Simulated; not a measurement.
## Single-point calculation, with input and output: CH2F2Se

CH2F2Se, computed with RKS PBE-D4/def2-TZVPP.

The geometry is the reactant side of a reaction. The reaction was set up to form C1–H4 and C1–Se5 and to break H4–Se5 (atoms counted from 1 in the order of the input); sticks are drawn by distance alone. The geometry comes from this level: PBE0-D4/def2-TZVP.

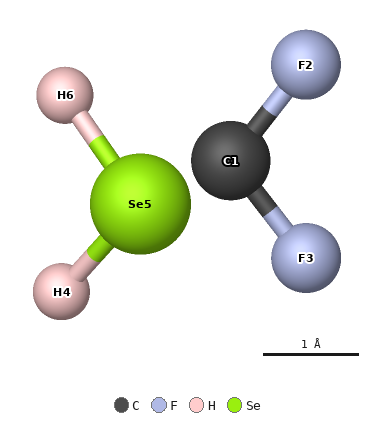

**Figure 1.** The structure (ball-and-stick view, seen at a tilt; atoms are numbered from 1 in the order of the input). Bond lengths as drawn: C–F 1.30 Å and H–Se 1.47 Å.

### The input
```yaml
crystal:
  periodic: [false, false, false]
  atoms:
    - {symbol: C, position_ang: [-0.522112, 0.034747, -1.396930]}
    - {symbol: F, position_ang: [0.239712, 0.977074, -1.866035]}
    - {symbol: F, position_ang: [0.006261, -1.065933, -1.841457]}
    - {symbol: H, position_ang: [-0.389448, -0.971713, 1.726782]}
    - {symbol: Se, position_ang: [0.770432, -0.075366, 1.680383]}
    - {symbol: H, position_ang: [-0.105045, 1.101190, 1.697356]}
basis:
  gaussian: {orbitals: def2-TZVPP}
hamiltonian: {xc: pbe, dispersion: d4}
```

Launch command:
```bash
dft run in.yaml --threads 4 --pin off --events-out ev --progress --plain --max-ram 9574MiB
```

### The program's output
```
Functional definition: PBE
  name "PBE"
  cite "Perdew, Burke & Ernzerhof, Phys. Rev. Lett. 77, 3865 (1996) doi:10.1103/PhysRevLett.77.3865"
  parent pbe
  parameter kappa = 0.804
  parameter beta = 0.06672455060314922
  exchange = pbe_x(kappa = kappa, mu = beta*pi^2/3)
  correlation = pbe_c(beta = beta)
997 factors; their error is unknown
mean field evaluation 1: about -71835.6497 eV, gradient 3.0e1 eV
mean field evaluation 2: about -71835.0781 eV, gradient 3.9e1 eV
mean field evaluation 4: about -71837.0520 eV, gradient 1.8e0 eV
mean field evaluation 8: about -71837.0561 eV, gradient 2.6e-2 eV
mean field evaluation 16: about -71837.0200 eV, gradient 1.7e-4 eV
mean field -71837.01998473 eV, -2639.9617915578 hartree, gradient 2.9e-5 eV, S^2 0.000000; 0 other end points of the search recorded, 0 dependent functions left out
reference -71837.02001703 eV, -2639.9617927450 hartree; 30, 30 occupied and 139, 139 virtual orbitals, 997 factors
Total energy: -71837.10083326 eV, -2639.9647626864 hartree
```

### Summary

```tsv
quantity	value
outcome	converged
total energy	−71837.1008 eV
mean-field energy	−71837.0200 eV
dispersion energy	−0.0808 eV
SCF solution under orbital rotations	stable
hardware	4 threads of Arm Neoverse V1, 23 GiB of memory available, shared host
wall time	1.1 s (CPU time 3.6 s)
peak memory	0.38 GiB
```
